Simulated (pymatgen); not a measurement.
# P₂O₅ seen with X-rays and with neutrons

P₂O₅ (space group Fdd2, No. 43); a = 8.115 Å, b = 16.314 Å and c = 5.265 Å. Both patterns were computed from this one structure by kinematic theory, for Mo Kα radiation (0.7107 Å) and neutrons of 1.622 Å (nuclear scattering alone). The axis d doesn’t depend on the wavelength, so lines of the same planes stand at the same place.

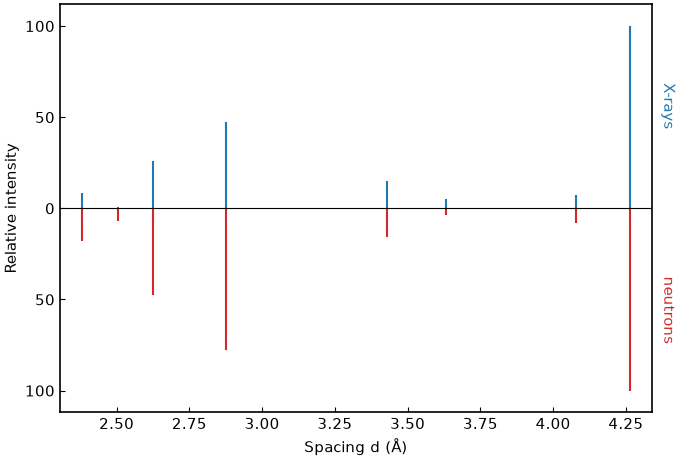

(111), at d = 4.263 Å, is the strongest line with both in the range shown. (240) goes from 47 % with X-rays to 78 % with neutrons. X-rays scatter from electrons, so P with 15 of them outweighs O with 8, and the atoms' scattering falls off towards small d. Neutrons scatter from nuclei, without such a fall-off, and with scattering lengths that have nothing to do with the number of electrons: 5.1 fm for P and 5.8 fm for O. The X-ray pattern was computed with B factors of 0.6 to 0.7 Å², the neutron pattern with the atoms at rest. Both patterns are scaled to their strongest line in the range shown; lines under about 0.5 % are missing.

Run times and hardware (pymatgen, P2O5), all on 1 thread of Arm Neoverse V2, shared host:

| run | wall time |
| --- | --- |
| X-ray powder pattern | 1.3 s |
| neutron powder pattern | 1.4 s |
